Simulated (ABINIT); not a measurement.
# Diamond (Fd-3m, 2 atoms a cell): a self-consistent loop beyond G0W0, cycle by cycle, part 3 of 3

Wanted: G0W0 and self-consistent gaps of Diamond (Fd-3m, 2 atoms a cell), with the cost of the cycles.

ABINIT 10.8.3; LDA and many-body steps on it, plane waves. Known limits of the many-body steps: not at the basis limit; coarse k mesh.

So far. Step 7 (evGW0, cycle 3): Against the cycle before, the gap moves by +0.010 eV. Step 10 (evGW, cycle 1): Against G0W0 in ABINIT (6×6×6 mesh, 58 bands, screening to 244.9 eV, Godby-Needs plasmon pole), the gap moves by +0.411 eV.

## 13. evGW, cycle 2

This step: evGW on LDA, plane waves, norm-conserving pseudopotentials.

run.abi

```
acell 3*1.0 Angstrom
rprim 
  -0.000000000000 1.783370000000 1.783370000000
  1.783370000000 -0.000000000000 1.783370000000
  1.783370000000 1.783370000000 0.000000000000
ntypat 1
znucl 6
natom 2
typat 1 1
xred 
  0.000000000000 0.000000000000 -0.000000000000
  0.250000000000 0.250000000000 0.250000000000
pp_dirpath "pseudos"
pseudos "C.upf"
ecut 37
ngkpt 6 6 6
nshiftk 1
shiftk 0 0 0
kptopt 1
chksymbreak 0
istwfk *1
occopt 1
irdwfk 1
optdriver 4
nband 58
gwcalctyp 10
ecutsigx 37
symsigma 1
nkptgw 16
kptgw 
  0.0000000000 0.0000000000 0.0000000000
  0.1666666667 0.0000000000 0.0000000000
  0.3333333333 0.0000000000 0.0000000000
  0.5000000000 0.0000000000 0.0000000000
  0.1666666667 0.1666666667 0.0000000000
  0.3333333333 0.1666666667 0.0000000000
  0.5000000000 0.1666666667 0.0000000000
  -0.3333333333 0.1666666667 0.0000000000
  -0.1666666667 0.1666666667 0.0000000000
  0.3333333333 0.3333333333 0.0000000000
  0.5000000000 0.3333333333 0.0000000000
  -0.3333333333 0.3333333333 0.0000000000
  0.5000000000 0.5000000000 0.0000000000
  0.5000000000 0.3333333333 0.1666666667
  -0.3333333333 0.3333333333 0.1666666667
  -0.3333333333 0.5000000000 0.1666666667
bdgw 
  1 8
  1 8
  1 8
  1 8
  1 8
  1 8
  1 8
  1 8
  1 8
  1 8
  1 8
  1 8
  1 8
  1 8
  1 8
  1 8
ecuteps 9
irdscr 1
ppmodel 1
irdqps 1
indata_prefix "in"
outdata_prefix "out"
tmpdata_prefix "tmp"
```

On the command line:

```
$ OMP_NUM_THREADS=1 mpirun -n 4 abinit run.abi > log
```

The program printed:

```text
.Version 10.8.3 of ABINIT. v10.8.2 released Aug 2026.

 Symmetries : space group Fd -3 m (#227); Bravais cF (face-center cubic)
[... echo of the input left out ...]
== DATASET  1 ==================================================================
-   mpi_nproc: 4, omp_nthreads: 1 (-1 if OMP is not activated)

--- !DatasetInfo
iteration_state: {dtset: 1, }
dimensions: {natom: 2, nkpt: 16, mband: 58, nsppol: 1, nspinor: 1, nspden: 1, mpw: 869, }
cutoff_energies: {ecut:  37.0, pawecutdg:  -1.0, }
[...]
.  kptgw no:  3; Maximum DeltaE = (   0.077  -0.006) for band index:  5
[...]
.  kptgw no: 15; Maximum DeltaE = (  -0.022  -0.000) for band index:  3
.  kptgw no: 16; Maximum DeltaE = (  -0.022   0.002) for band index:  1

== END DATASET(S) ==============================================================
================================================================================

 -outvars: echo values of variables after computation  --------
           etotal      0.0000000000E+00
            nband          58
             nkpt          16
          spgroup         227
 [... the other variables as echoed above ...]

 Calculation completed.
```

Elapsed: 1.7 min, on 4 MPI ranks of Arm Neoverse V1, shared host; peak memory 0.7 GiB; 6.8 min of CPU time.

This step gave:

```yaml
quasiparticle_gap_on_the_mesh: 6.083 eV
gap_of_the_density_functional_on_the_mesh: 4.162 eV
k_of_the_valence_top: 0, 0, 0
k_of_the_conduction_bottom: 0.3333, 0.3333, 0
least_direct_quasiparticle_gap_on_the_computed_points: 7.862 eV
```

Against the cycle before, the gap moves by +0.020 eV.

## 14. Screening, 6×6×6 mesh, 58 bands, screening to 244.9 eV

This step: RPA screening on LDA, plane waves, norm-conserving pseudopotentials.

run.abi

```
acell 3*1.0 Angstrom
rprim 
  -0.000000000000 1.783370000000 1.783370000000
  1.783370000000 -0.000000000000 1.783370000000
  1.783370000000 1.783370000000 0.000000000000
ntypat 1
znucl 6
natom 2
typat 1 1
xred 
  0.000000000000 0.000000000000 -0.000000000000
  0.250000000000 0.250000000000 0.250000000000
pp_dirpath "pseudos"
pseudos "C.upf"
ecut 37
ngkpt 6 6 6
nshiftk 1
shiftk 0 0 0
kptopt 1
chksymbreak 0
istwfk *1
occopt 1
irdwfk 1
optdriver 3
nband 58
ecuteps 9
inclvkb 2
awtr 1
symchi 1
gwcalctyp 10
mbpt_sciss 2.546 eV
nqptdm 1
qptdm 
  0 0 0
indata_prefix "in"
outdata_prefix "out"
tmpdata_prefix "tmp"
```

The program printed:

```text
.Version 10.8.3 of ABINIT. v10.8.2 released Aug 2026.

 Symmetries : space group Fd -3 m (#227); Bravais cF (face-center cubic)
[... echo of the input left out ...]
== DATASET  1 ==================================================================
-   mpi_nproc: 4, omp_nthreads: 1 (-1 if OMP is not activated)

--- !DatasetInfo
iteration_state: {dtset: 1, }
dimensions: {natom: 2, nkpt: 16, mband: 58, nsppol: 1, nspinor: 1, nspden: 1, mpw: 869, }
cutoff_energies: {ecut:  37.0, pawecutdg:  -1.0, }
[...]
[... chi0 elements left out ...]
 For q-point:  0.000010 0.000020 0.000030
  dielectric constant =   4.9075
  dielectric constant without local fields =   5.2252

  Average fulfillment of the sum rule on Im[epsilon] for q-point    1 :     90.16  [%]
[... wings left out ...]
== END DATASET(S) ==============================================================
================================================================================

 -outvars: echo values of variables after computation  --------
           etotal      0.0000000000E+00
            nband          58
             nkpt          16
          spgroup         227
 [... the other variables as echoed above ...]

 Calculation completed.
```

Wall time 1.7 s (4 MPI ranks); peak memory 0.11 GiB.

Numbers from this step:

* ε∞ with local fields, on this mesh, along the program's q direction: 4.907
* the same without local fields: 5.225
* plasma frequency: 31.18 eV
* plane waves in the screening matrix: 113

This screening uses the functional's bands under a rigid shift, the mean opening of the cycle before.

## 15. Screening, 6×6×6 mesh, 58 bands, screening to 244.9 eV

This step: RPA screening on LDA from quasiparticle energies, plane waves, norm-conserving pseudopotentials.

run.abi, as its differences from that of step 14:

```diff
@@ -29,7 +29,21 @@
 symchi 1
+irdqps 1
 gwcalctyp 10
-mbpt_sciss 2.546 eV
-nqptdm 1
+nqptdm 15
 qptdm 
-  0 0 0
+  0.1666666667 0.0000000000 0.0000000000
+  0.3333333333 0.0000000000 0.0000000000
+  0.5000000000 0.0000000000 0.0000000000
+  0.1666666667 0.1666666667 0.0000000000
+  0.3333333333 0.1666666667 0.0000000000
+  0.5000000000 0.1666666667 0.0000000000
+  -0.3333333333 0.1666666667 0.0000000000
+  -0.1666666667 0.1666666667 0.0000000000
+  0.3333333333 0.3333333333 0.0000000000
+  0.5000000000 0.3333333333 0.0000000000
+  -0.3333333333 0.3333333333 0.0000000000
+  0.5000000000 0.5000000000 0.0000000000
+  0.5000000000 0.3333333333 0.1666666667
+  -0.3333333333 0.3333333333 0.1666666667
+  -0.3333333333 0.5000000000 0.1666666667
 indata_prefix "in"
```

mrgscr.stdin

```
2
merged
q0_SCR
out_SCR
1
```

On the command line:

```
$ OMP_NUM_THREADS=1 mpirun -n 4 abinit run.abi > log; mrgscr < mrgscr.stdin
```

The program printed:

```text
.Version 10.8.3 of ABINIT. v10.8.2 released Aug 2026.

 Symmetries : space group Fd -3 m (#227); Bravais cF (face-center cubic)
[... echo of the input left out ...]
== DATASET  1 ==================================================================
-   mpi_nproc: 4, omp_nthreads: 1 (-1 if OMP is not activated)

--- !DatasetInfo
iteration_state: {dtset: 1, }
dimensions: {natom: 2, nkpt: 16, mband: 58, nsppol: 1, nspinor: 1, nspden: 1, mpw: 869, }
cutoff_energies: {ecut:  37.0, pawecutdg:  -1.0, }
[...]
q-point number  1        q = ( 0.166667, 0.000000, 0.000000) [r.l.u.]
--------------------------------------------------------------------------------
[... chi0 elements left out ...]
  Average fulfillment of the sum rule on Im[epsilon] for q-point    2 :    109.56  [%]

--------------------------------------------------------------------------------
  q-point number  2        q = ( 0.333333, 0.000000, 0.000000) [r.l.u.]
--------------------------------------------------------------------------------
[... chi0 elements left out ...]
  Average fulfillment of the sum rule on Im[epsilon] for q-point    3 :    101.41  [%]

 [... 13 further q-points ...]
```

The job ended after 9.9 s (4 MPI ranks; peak memory 0.42 GiB).

This step gave:

```yaml
plasma_frequency: 31.18 eV
plane_waves_in_the_screening_matrix: 113
```

This screening reads the quasiparticle levels of the cycle before.

## 16. evGW, cycle 3

This step: evGW on LDA, plane waves, norm-conserving pseudopotentials.

run.abi, as its differences from that of step 15:

```diff
@@ -23,12 +23,10 @@
 irdwfk 1
-optdriver 3
+optdriver 4
 nband 58
-ecuteps 9
-inclvkb 2
-awtr 1
-symchi 1
-irdqps 1
 gwcalctyp 10
-nqptdm 15
-qptdm 
+ecutsigx 37
+symsigma 1
+nkptgw 16
+kptgw 
+  0.0000000000 0.0000000000 0.0000000000
   0.1666666667 0.0000000000 0.0000000000
@@ -48,2 +46,23 @@
   -0.3333333333 0.5000000000 0.1666666667
+bdgw 
+  1 8
+  1 8
+  1 8
+  1 8
+  1 8
+  1 8
+  1 8
+  1 8
+  1 8
+  1 8
+  1 8
+  1 8
+  1 8
+  1 8
+  1 8
+  1 8
+ecuteps 9
+irdscr 1
+ppmodel 1
+irdqps 1
 indata_prefix "in"
```

On the command line:

```
$ OMP_NUM_THREADS=1 mpirun -n 4 abinit run.abi > log
```

The program printed:

```text
.Version 10.8.3 of ABINIT. v10.8.2 released Aug 2026.

 Symmetries : space group Fd -3 m (#227); Bravais cF (face-center cubic)
[... echo of the input left out ...]
== DATASET  1 ==================================================================
-   mpi_nproc: 4, omp_nthreads: 1 (-1 if OMP is not activated)

--- !DatasetInfo
iteration_state: {dtset: 1, }
dimensions: {natom: 2, nkpt: 16, mband: 58, nsppol: 1, nspinor: 1, nspden: 1, mpw: 869, }
cutoff_energies: {ecut:  37.0, pawecutdg:  -1.0, }
[...]
.  kptgw no:  3; Maximum DeltaE = (   0.023   0.029) for band index:  1
[...]
.  kptgw no: 15; Maximum DeltaE = (  -0.008   0.001) for band index:  2
.  kptgw no: 16; Maximum DeltaE = (  -0.006  -0.000) for band index:  3

== END DATASET(S) ==============================================================
================================================================================

 -outvars: echo values of variables after computation  --------
           etotal      0.0000000000E+00
            nband          58
             nkpt          16
          spgroup         227
 [... the other variables as echoed above ...]

 Calculation completed.
```

Elapsed: 1.7 min, on 4 MPI ranks; peak memory 0.7 GiB.

Numbers from this step:

| Item | Value |
| --- | --- |
| quasiparticle gap on the mesh | 6.085 eV |
| gap of the density functional on the mesh | 4.162 eV |
| k of the valence top | 0, 0, 0 |
| k of the conduction bottom | 0.3333, 0.3333, 0 |
| least direct quasiparticle gap on the computed points | 7.864 eV |

Against the cycle before, the gap moves by +0.002 eV.

## 17. The runs together

Times are wall times on 4 MPI ranks of Arm Neoverse V1, shared host, good to a factor of about two. A run's time includes the screening step that it read.

```csv
run,mesh,bands,screening cutoff (eV),DFT gap (eV),gap on the mesh (eV),direct (eV),ε∞ used,time
G0W0,6×6×6,58,244.9,4.162,5.652,7.394,5.78,17 s
"evGW0, cycle 1",6×6×6,58,244.9,4.162,5.947,7.767,5.78,1.9 min
"evGW0, cycle 2",6×6×6,58,244.9,4.162,5.812,7.572,5.78,1.9 min
"evGW0, cycle 3",6×6×6,58,244.9,4.162,5.822,7.590,5.78,1.9 min
"evGW, cycle 1",6×6×6,58,244.9,4.162,6.063,7.841,5.01,1.9 min
"evGW, cycle 2",6×6×6,58,244.9,4.162,6.083,7.862,4.92,1.9 min
"evGW, cycle 3",6×6×6,58,244.9,4.162,6.085,7.864,4.91,1.9 min
```

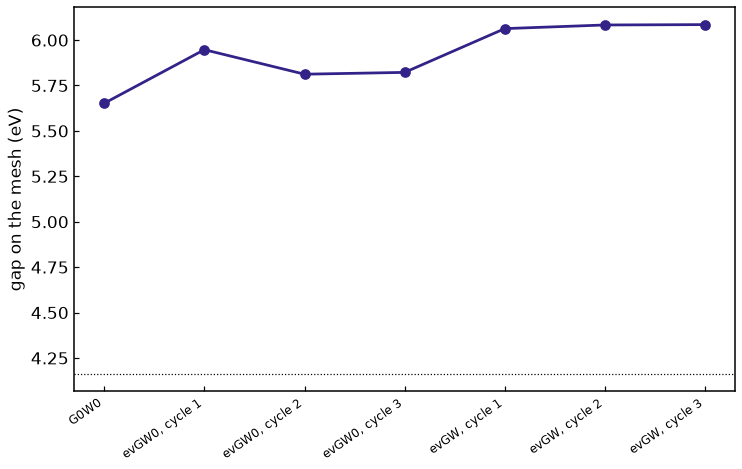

The gap through the cycles; the dotted line is the starting gap.

## 18. Results

| Property | Result |
| --- | --- |
| G0W0 | 5.652 eV |
| evGW0, cycle 1 | 5.947 eV |
| evGW0, cycle 2 | 5.812 eV |
| evGW0, cycle 3 | 5.822 eV |
| evGW, cycle 1 | 6.063 eV |
| evGW, cycle 2 | 6.083 eV |
| evGW, cycle 3 | 6.085 eV |
| known limits | not at the basis limit; coarse k mesh |

In words: Only the bands that the input lists are updated; the others, empty or deep, keep the functional's energies or take a rigid shift. The evGW loop starts from the last levels of evGW0, so its cycles and time come on top of those. evGW0 ends at 5.82 eV, +0.17 eV from G0W0, after 3 cycles that took 5.1 min beside the first screening; the last moved the gap by 0.010 eV. evGW ends at 6.09 eV, +0.43 eV from G0W0, after 3 cycles that took 5.7 min beside the first screening; the last moved the gap by 0.002 eV. The first cycle of evGW0 takes the full correction, without the factor Z, so it overshoots the one-shot value. Against experiment, by evGW, cycle 3: the gap of 6.09 eV lies +0.62 eV from the measured 5.47 eV (kind not stated, quoted 2024); the gap of 6.09 eV lies +0.59 eV from the measured 5.5 eV (kind not stated, quoted 2019). These are gaps on the mesh, at modest bands and cutoff. The calculation has static nuclei and no excitons; a measured gap holds zero-point and thermal motion, which mostly lowers it. Bands and cutoff are finite, so the gap is not at the basis limit. The miss can reach some tenths of an eV and take either sign; the mesh is an error of its own. The 6×6×6 mesh is coarse for this cell, which bears on the long-range parts of exchange and screening. In the updated screening the q = 0 part is built from Kohn-Sham bands under a rigid shift, the other q from the quasiparticle levels.

[Paths, hosts, dates, memory and timing lines, banners, echoed tables and standing remarks are left out of the program output.]

[Logs are printed without paths, hosts, clocks, repeated set-up lines and the standing remarks that a program may print on its own settings, such as how far it seeks lower states.]

[Runs of the session that timed out or met a known fault of the program may be left out.]

[Hosts, paths, dates, database ids (printed as entryN), source tags and the programs' standing remarks are cut or masked in the printed files.]

[G0W0 gaps are taken among the corrected bands and points alone; a level outside them can change the order at an edge.]

[Where the unnamed code stands beside ABINIT at settings called matched, ABINIT's density can come from a denser mesh and the files from another edition; pairs whose starting gaps differed by over 0.03 eV were left out, so agreement reads better than it is.]
